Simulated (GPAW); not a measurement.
# The Mo L₃ absorption edge of Na₂MoO₄ beside the emission into the same level

Na₂MoO₄ (space group Fd3̄m, No. 227); a = 9.109 Å. The nearest neighbours of the Mo atom in question are four O at 1.77 Å. The Mo L₃ edge was computed with LDA in GPAW, from dipole transitions into the empty bands. The core level stays filled, so the final states are those of the ground state. The lines are broadened by a Gaussian of 1.78 eV full width that widens to 3.5 eV at 25 eV.

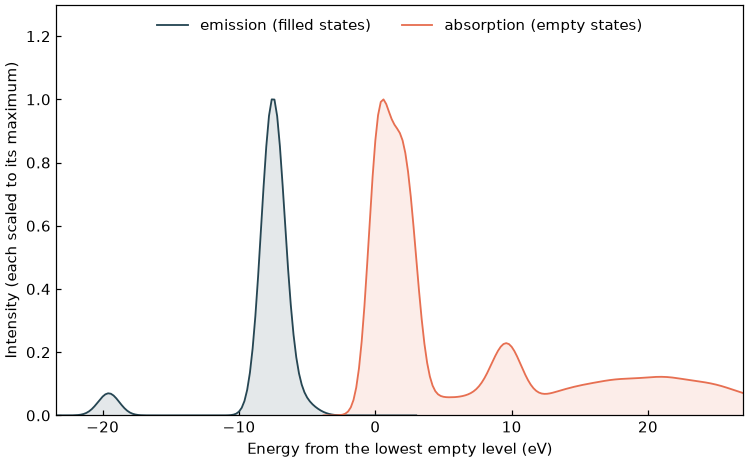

The emission is strongest 7.5 eV below the lowest empty level, the absorption 0.6 eV above it. Between them lies the band gap, 4.4 eV on the mesh used (too small, as usual with LDA). Both parts show the d and s character at the Mo atom: emission that of the filled bands, absorption that of the empty ones. Such bands belong to the neighbours as well. The L₂ edge, which follows at higher energy, isn't included. At the upper end the intensity may be too low, as the partial waves used there are incomplete. The missing core hole would change the absorption, in the first few eV most of all.

What the underlying runs cost (GPAW, LDA, Na2MoO4, 14 atoms, k-mesh 5×5×5, cutoff 500 eV), all on 4 MPI ranks of Intel Xeon Platinum 8488C (Sapphire Rapids), shared host:

| run | spectrum's k-mesh | empty bands | wall time |
| --- | --- | --- | --- |
| SCF | – | – | 30 s |
| core-level spectrum | 4×4×4 | 125 | 55 s |
